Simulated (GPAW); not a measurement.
# NaF (Villiaumite): changed settings of a GW run in GPAW

What do changed inputs do to GW on NaF (Villiaumite)?

Program: GPAW 26.7.0. Level of theory: PBE and many-body steps on it, plane waves. Results are calculated unless marked as measured.

The database entry behind the starting cell differs from later determinations by our own check (0.1 to 0.3 % short, probably kX units), so it need not match the best structure at ambient conditions.

**1. The structure**

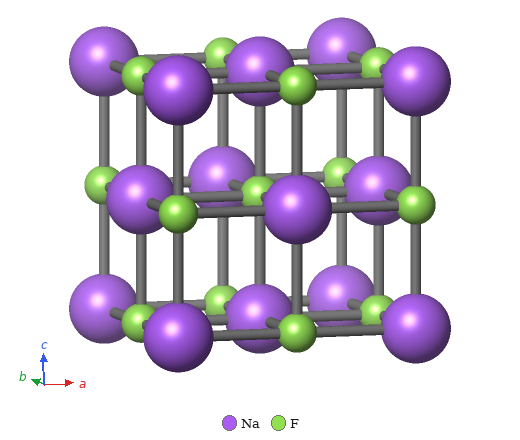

Start, viewed slightly off an axis; sodium purple, fluorine green. This picture shows the conventional cell, with its axes. Some periodic images of atoms are drawn too.

Coordinates:

```cif
data_structure
_symmetry_space_group_name_H-M 'Fm-3m'
_symmetry_Int_Tables_number 225
_cell_length_a 4.6200
_cell_length_b 4.6200
_cell_length_c 4.6200
_cell_angle_alpha 90.000
_cell_angle_beta 90.000
_cell_angle_gamma 90.000
_cell_volume 98.61
loop_
_atom_site_label
_atom_site_type_symbol
_atom_site_symmetry_multiplicity
_atom_site_Wyckoff_symbol
_atom_site_fract_x
_atom_site_fract_y
_atom_site_fract_z
_atom_site_occupancy
Na1 Na 4 a 0.00000 0.00000 0.00000 1
F1 F 4 b 0.50000 0.00000 0.00000 1
```

The cell and positions come from the Crystallography Open Database and are kept as given unless a step says otherwise.

**2. Base**

This step: GPAW 26.7.0; G0W0 on PBE, plane waves, PAW.

G0W0 replaces the xc potential by the self-energy, built once from these orbitals. Only a window of levels is corrected, while the sums run over the empty bands that the input names.

File run.py:

```python
import json
import numpy as np
from gpaw.mpi import world
from gpaw.response.g0w0 import G0W0

gw = G0W0('full.gpw',
    filename='gw',
    kpts=[0],
    bands=(5, 9),
    ecut=175,
    nbands=129,
    integrate_gamma='WS',
    ppa=True)
gw.calculate()
res = {mode: {k: v for k, v in r.items() if k != 'sigma_eskwn'}
       for mode, r in gw.all_results.items()}

if world.rank == 0:
    with open('result.json', 'w') as f:
        json.dump(res, f, default=lambda x: x.tolist())
```

Run with:

```
mpirun -n 4 gpaw python run.py
```

Numbers of over 12 decimals in the logs are rounded to 6 here.

The log of the run:

```text
Using integrator: PointIntegrator
FrequencyGridDescriptor(from 0.000+0.000j to 0.000+27.211j eV, 2 points)
Nonperiodic BCs:  [False False False]
Using integrator: PointIntegrator
FrequencyGridDescriptor(from 0.000+0.000j to 0.000+27.211j eV, 2 points)
Nonperiodic BCs:  [False False False]
  ___  _ _ _
 |   || | | |
 | | || | | |
 |__ ||_____|
 |___|

BZ k-points: Symmetries present (total): 48

  [... matrices ...]
216 k-points: 6 x 6 x 6 Monkhorst-Pack grid + [1/12,1/12,1/12]
16 k-points in the irreducible part of the Brillouin zone
       k-points in crystal coordinates                weights
   0:     0.00000000    0.00000000    0.00000000          1/216
   1:     0.16666667    0.16666667    0.00000000          6/216
   2:     0.16666667    0.16666667    0.16666667          8/216
   3:     0.33333333    0.16666667    0.16666667         12/216
   4:     0.33333333    0.33333333   -0.33333333         12/216
   5:     0.33333333    0.33333333    0.00000000          6/216
   6:     0.33333333    0.33333333    0.16666667         24/216
   7:     0.33333333    0.33333333    0.33333333          8/216
   8:     0.50000000    0.33333333   -0.33333333         24/216
   9:     0.50000000    0.33333333   -0.16666667         12/216
          ...
  15:     0.50000000    0.50000000    0.50000000          4/216

Distributing spins, k-points and bands (1 x 1 x 4) over 4 processes
Number of blocks: 1

Quasi particle states:
k-points (IBZ indices): [0]
Band range: (5, 9)
  [... matrices ...]
Computational parameters:
Plane wave cut-off: 175 eV
Number of bands: 129
Coulomb cutoff: None
Broadening: 0.1 eV

fxc modes: GW
Kernel: RPA
Using Godby-Needs plasmon-pole approximation:
  Fitting energy: i*E0, E0 = 1.000 Hartree
Summing all q:

Calculating screened Coulomb potential
No Coulomb truncation
FrequencyGridDescriptor(from 0.000+0.000j to 0.000+27.211j eV, 2 points)
Removing empty qpoint cache files...

Calculating chi0 body with:
    Ground state adapter containing:
    Number of spins: 1
    Number of kpoints: 216
    Number of irreducible kpoints: 16
    Number of completely occupied states: 7
    Number of partially occupied states: 7
    Occupied states memory: 0.8544921875 M / cpu

    Linear response parametrization:
    q_c: [1.3877787807814457e-17, 1.3877787807814457e-17, 1.3877787807814457e-17]
    Number of frequency points: 2
    Planewave cutoff: 175.0
    Number of bands: 129
    Number of planewaves: 137
    Broadening (eta): 1e-06
    comm.size: 4
    kncomm.size: 4
    blockcomm.size: 1

    Memory estimate of potentially large arrays:
        chi0_wGG: 0.572784 M / cpu
Integrating chi0 body.

Symmetries of q_c:
    Direct symmetries (Uq -> q): 48
    Indirect symmetries (TUq -> q): 0
In total 48 allowed symmetries.

  [... matrices ...]
16 groups of equivalent kpoints. 92.592593% reduction.

Integral kind: response function
Integrating chi0 head and wings.

Symmetries of q_c:
    Direct symmetries (Uq -> q): 48
    Indirect symmetries (TUq -> q): 0
In total 48 allowed symmetries.

  [... matrices ...]
16 groups of equivalent kpoints. 92.592593% reduction.

Integral kind: response function wings

Calculating chi0 body with:
    Ground state adapter containing:
    Number of spins: 1
    Number of kpoints: 216
    Number of irreducible kpoints: 16
    Number of completely occupied states: 7
    Number of partially occupied states: 7
[... the further q-points ...]

Results:
f:      Occupation numbers
eps:     KS-eigenvalues [eV]
vxc:     KS vxc [eV]
exx:     Exact exchange [eV]
sigma:   Self-energies [eV]
dsigma:  Self-energy derivatives
Z:       Renormalization factors
qp:      QP-energies [eV]

k-point 0 (0): (0.000, 0.000, 0.000)                GW
band       f     eps     vxc     exx   sigma  dsigma       Z      qp
                                                                   GW
   5   1.000  -1.693 -23.643 -31.320   4.379  -0.226   0.816  -4.384
   6   1.000  -1.693 -23.643 -31.320   4.379  -0.226   0.816  -4.384
   7   0.000   4.685 -10.175  -5.932  -2.611  -0.106   0.904   6.160
   8   0.000  17.389  -7.141  -2.148  -3.129  -0.119   0.893  19.054
```

It took 57 s on 4 MPI ranks of Arm Neoverse V1, shared host; peak memory 1.1 GiB; 3.8 min of CPU time.

This step gave:

```yaml
g0w0_gap_on_the_points_computed: 10.54 eV
least_direct_g0w0_gap_on_the_computed_points: 10.54 eV
z_at_the_valence_top: 0.8158
z_at_the_conduction_bottom: 0.9039
starting_gap_on_the_mesh: 6.378 eV
k_of_the_valence_top: 0, 0, 0
k_of_the_conduction_bottom: 0, 0, 0
```

The gap on the mesh goes from 6.38 eV to 10.54 eV, a correction of +4.17 eV.

**3. Treatment of q = 0**

run.py, as its differences from that of step 2:

```diff
@@ -11,3 +11,3 @@
     nbands=129,
-    integrate_gamma='WS',
+    integrate_gamma='reciprocal',
     ppa=True)
```

Run with:

```
mpirun -n 4 gpaw python run.py
```

The log of the run:

```text
Using integrator: PointIntegrator
FrequencyGridDescriptor(from 0.000+0.000j to 0.000+27.211j eV, 2 points)
Nonperiodic BCs:  [False False False]
Using integrator: PointIntegrator
FrequencyGridDescriptor(from 0.000+0.000j to 0.000+27.211j eV, 2 points)
Nonperiodic BCs:  [False False False]
  ___  _ _ _
 |   || | | |
 | | || | | |
 |__ ||_____|
 |___|

BZ k-points: Symmetries present (total): 48

  [... matrices ...]
216 k-points: 6 x 6 x 6 Monkhorst-Pack grid + [1/12,1/12,1/12]
16 k-points in the irreducible part of the Brillouin zone
       k-points in crystal coordinates                weights
   0:     0.00000000    0.00000000    0.00000000          1/216
   1:     0.16666667    0.16666667    0.00000000          6/216
   2:     0.16666667    0.16666667    0.16666667          8/216
[...]
9:     0.50000000    0.33333333   -0.16666667         12/216
          ...
  15:     0.50000000    0.50000000    0.50000000          4/216

Distributing spins, k-points and bands (1 x 1 x 4) over 4 processes
Number of blocks: 1

Quasi particle states:
k-points (IBZ indices): [0]
Band range: (5, 9)
  [... matrices ...]
Computational parameters:
Plane wave cut-off: 175 eV
Number of bands: 129
Coulomb cutoff: None
Broadening: 0.1 eV

fxc modes: GW
Kernel: RPA
Using Godby-Needs plasmon-pole approximation:
  Fitting energy: i*E0, E0 = 1.000 Hartree
Summing all q:

Calculating screened Coulomb potential
No Coulomb truncation
FrequencyGridDescriptor(from 0.000+0.000j to 0.000+27.211j eV, 2 points)
Removing empty qpoint cache files...

Calculating chi0 body with:
    Ground state adapter containing:
    Number of spins: 1
    Number of kpoints: 216
    Number of irreducible kpoints: 16
    Number of completely occupied states: 7
    Number of partially occupied states: 7
    Occupied states memory: 0.8544921875 M / cpu

    Linear response parametrization:
    q_c: [1.3877787807814457e-17, 1.3877787807814457e-17, 1.3877787807814457e-17]
    Number of frequency points: 2
    Planewave cutoff: 175.0
    Number of bands: 129
    Number of planewaves: 137
    Broadening (eta): 1e-06
    comm.size: 4
    kncomm.size: 4
    blockcomm.size: 1

    Memory estimate of potentially large arrays:
        chi0_wGG: 0.572784 M / cpu
Integrating chi0 body.

Symmetries of q_c:
    Direct symmetries (Uq -> q): 48
    Indirect symmetries (TUq -> q): 0
In total 48 allowed symmetries.

  [... matrices ...]
16 groups of equivalent kpoints. 92.592593% reduction.

Integral kind: response function
Integrating chi0 head and wings.

Symmetries of q_c:
    Direct symmetries (Uq -> q): 48
    Indirect symmetries (TUq -> q): 0
In total 48 allowed symmetries.

  [... matrices ...]
16 groups of equivalent kpoints. 92.592593% reduction.

Integral kind: response function wings

Calculating chi0 body with:
    Ground state adapter containing:
    Number of spins: 1
    Number of kpoints: 216
    Number of irreducible kpoints: 16
    Number of completely occupied states: 7
    Number of partially occupied states: 7
[... the further q-points ...]

Results:
f:      Occupation numbers
eps:     KS-eigenvalues [eV]
vxc:     KS vxc [eV]
exx:     Exact exchange [eV]
sigma:   Self-energies [eV]
dsigma:  Self-energy derivatives
Z:       Renormalization factors
qp:      QP-energies [eV]

k-point 0 (0): (0.000, 0.000, 0.000)                GW
band       f     eps     vxc     exx   sigma  dsigma       Z      qp
                                                                   GW
   5   1.000  -1.693 -23.643 -31.320   4.255  -0.221   0.819  -4.497
   6   1.000  -1.693 -23.643 -31.320   4.255  -0.221   0.819  -4.497
   7   0.000   4.685 -10.175  -5.932  -2.495  -0.102   0.908   6.272
   8   0.000  17.389  -7.141  -2.148  -3.003  -0.115   0.897  19.174
```

Run time: 57 s. Hardware: 4 MPI ranks; peak memory 0.99 GiB.

Numbers from this step:

| Quantity | Value |
| --- | --- |
| G0W0 gap on the points computed | 10.77 eV |
| least direct G0W0 gap on the computed points | 10.77 eV |
| Z at the valence top | 0.8192 |
| Z at the conduction bottom | 0.9078 |
| starting gap on the mesh | 6.378 eV |
| k of the valence top | 0, 0, 0 |
| k of the conduction bottom | 0, 0, 0 |

Against G0W0 in GPAW (6×6×6 mesh, 129 bands, screening to 175 eV, Godby-Needs plasmon pole), the gap moves by +0.224 eV.

**4. Fewer bands**

run.py, as its differences from that of step 3:

```diff
@@ -10,4 +10,4 @@
     ecut=175,
-    nbands=129,
-    integrate_gamma='reciprocal',
+    nbands=17,
+    integrate_gamma='WS',
     ppa=True)
```

Run with:

```
mpirun -n 4 gpaw python run.py
```

The log of the run:

```text
Using integrator: PointIntegrator
FrequencyGridDescriptor(from 0.000+0.000j to 0.000+27.211j eV, 2 points)
Nonperiodic BCs:  [False False False]
Using integrator: PointIntegrator
FrequencyGridDescriptor(from 0.000+0.000j to 0.000+27.211j eV, 2 points)
Nonperiodic BCs:  [False False False]
  ___  _ _ _
 |   || | | |
 | | || | | |
 |__ ||_____|
 |___|

BZ k-points: Symmetries present (total): 48

  [... matrices ...]
216 k-points: 6 x 6 x 6 Monkhorst-Pack grid + [1/12,1/12,1/12]
16 k-points in the irreducible part of the Brillouin zone
       k-points in crystal coordinates                weights
   0:     0.00000000    0.00000000    0.00000000          1/216
   1:     0.16666667    0.16666667    0.00000000          6/216
   2:     0.16666667    0.16666667    0.16666667          8/216
[...]
9:     0.50000000    0.33333333   -0.16666667         12/216
          ...
  15:     0.50000000    0.50000000    0.50000000          4/216

Distributing spins, k-points and bands (1 x 1 x 4) over 4 processes
Number of blocks: 1

Quasi particle states:
k-points (IBZ indices): [0]
Band range: (5, 9)
  [... matrices ...]
Computational parameters:
Plane wave cut-off: 175 eV
Number of bands: 17
Coulomb cutoff: None
Broadening: 0.1 eV

fxc modes: GW
Kernel: RPA
Using Godby-Needs plasmon-pole approximation:
  Fitting energy: i*E0, E0 = 1.000 Hartree
Summing all q:

Calculating screened Coulomb potential
No Coulomb truncation
FrequencyGridDescriptor(from 0.000+0.000j to 0.000+27.211j eV, 2 points)
Removing empty qpoint cache files...

Calculating chi0 body with:
    Ground state adapter containing:
    Number of spins: 1
    Number of kpoints: 216
    Number of irreducible kpoints: 16
    Number of completely occupied states: 7
    Number of partially occupied states: 7
    Occupied states memory: 0.8544921875 M / cpu

    Linear response parametrization:
    q_c: [1.3877787807814457e-17, 1.3877787807814457e-17, 1.3877787807814457e-17]
    Number of frequency points: 2
    Planewave cutoff: 175.0
    Number of bands: 17
    Number of planewaves: 137
    Broadening (eta): 1e-06
    comm.size: 4
    kncomm.size: 4
    blockcomm.size: 1

    Memory estimate of potentially large arrays:
        chi0_wGG: 0.572784 M / cpu
Integrating chi0 body.

Symmetries of q_c:
    Direct symmetries (Uq -> q): 48
    Indirect symmetries (TUq -> q): 0
In total 48 allowed symmetries.

  [... matrices ...]
16 groups of equivalent kpoints. 92.592593% reduction.

Integral kind: response function
Integrating chi0 head and wings.

Symmetries of q_c:
    Direct symmetries (Uq -> q): 48
    Indirect symmetries (TUq -> q): 0
In total 48 allowed symmetries.

  [... matrices ...]
16 groups of equivalent kpoints. 92.592593% reduction.

Integral kind: response function wings

Calculating chi0 body with:
    Ground state adapter containing:
    Number of spins: 1
    Number of kpoints: 216
    Number of irreducible kpoints: 16
    Number of completely occupied states: 7
    Number of partially occupied states: 7
[... the further q-points ...]

Results:
f:      Occupation numbers
eps:     KS-eigenvalues [eV]
vxc:     KS vxc [eV]
exx:     Exact exchange [eV]
sigma:   Self-energies [eV]
dsigma:  Self-energy derivatives
Z:       Renormalization factors
qp:      QP-energies [eV]

k-point 0 (0): (0.000, 0.000, 0.000)                GW
band       f     eps     vxc     exx   sigma  dsigma       Z      qp
                                                                   GW
   5   1.000  -1.693 -23.643 -31.320   5.041  -0.230   0.813  -3.837
   6   1.000  -1.693 -23.643 -31.320   5.041  -0.230   0.813  -3.837
   7   0.000   4.685 -10.175  -5.932  -1.979  -0.104   0.906   6.735
   8   0.000  17.389  -7.141  -2.148  -2.239  -0.100   0.909  19.893
```

Elapsed: 13 s, on 4 MPI ranks; peak memory 0.91 GiB; 53 s of CPU time.

Numbers from this step:

* G0W0 gap on the points computed: 10.57 eV
* least direct G0W0 gap on the computed points: 10.57 eV
* Z at the valence top: 0.8129
* Z at the conduction bottom: 0.9055
* starting gap on the mesh: 6.378 eV
* k of the valence top: 0, 0, 0
* k of the conduction bottom: 0, 0, 0

**5. Fit frequency of the plasmon pole**

run.py, as its differences from that of step 4:

```diff
@@ -10,5 +10,6 @@
     ecut=175,
-    nbands=17,
+    nbands=129,
     integrate_gamma='WS',
-    ppa=True)
+    ppa=True,
+    E0=50.0)
 gw.calculate()
```

Run with:

```
mpirun -n 4 gpaw python run.py
```

The log of the run:

```text
Using integrator: PointIntegrator
FrequencyGridDescriptor(from 0.000+0.000j to 0.000+50.000j eV, 2 points)
Nonperiodic BCs:  [False False False]
Using integrator: PointIntegrator
FrequencyGridDescriptor(from 0.000+0.000j to 0.000+50.000j eV, 2 points)
Nonperiodic BCs:  [False False False]
  ___  _ _ _
 |   || | | |
 | | || | | |
 |__ ||_____|
 |___|

BZ k-points: Symmetries present (total): 48

  [... matrices ...]
216 k-points: 6 x 6 x 6 Monkhorst-Pack grid + [1/12,1/12,1/12]
16 k-points in the irreducible part of the Brillouin zone
[...]
Results:
f:      Occupation numbers
eps:     KS-eigenvalues [eV]
vxc:     KS vxc [eV]
exx:     Exact exchange [eV]
sigma:   Self-energies [eV]
dsigma:  Self-energy derivatives
Z:       Renormalization factors
qp:      QP-energies [eV]

k-point 0 (0): (0.000, 0.000, 0.000)                GW
band       f     eps     vxc     exx   sigma  dsigma       Z      qp
                                                                   GW
   5   1.000  -1.693 -23.643 -31.320   4.291  -0.219   0.820  -4.471
   6   1.000  -1.693 -23.643 -31.320   4.291  -0.219   0.820  -4.471
   7   0.000   4.685 -10.175  -5.932  -2.669  -0.095   0.913   6.122
   8   0.000  17.389  -7.141  -2.148  -3.168  -0.168   0.856  18.952
```

Run time: 58 s. Hardware: 4 MPI ranks; peak memory 0.98 GiB; 3.8 min of CPU time.

Numbers from this step:

```
G0W0 gap on the points computed              : 10.59 eV
least direct G0W0 gap on the computed points : 10.59 eV
starting gap on the mesh                     : 6.378 eV
k of the valence top                         : 0, 0, 0
k of the conduction bottom                   : 0, 0, 0
```

Against G0W0 in GPAW (6×6×6 mesh, 129 bands, screening to 175 eV, Godby-Needs plasmon pole), the gap moves by +0.049 eV.

(Part 1 of 2 ends here.)

[Paths, hosts, dates, memory and timing lines, banners, echoed tables and standing remarks are left out of the program output.]

[Logs are printed without paths, hosts, clocks, repeated set-up lines and the standing remarks that a program may print on its own settings, such as how far it seeks lower states.]

[Runs of the session that timed out or met a known fault of the program may be left out.]

[Hosts, paths, dates, database ids (printed as entryN), source tags and the programs' standing remarks are cut or masked in the printed files.]
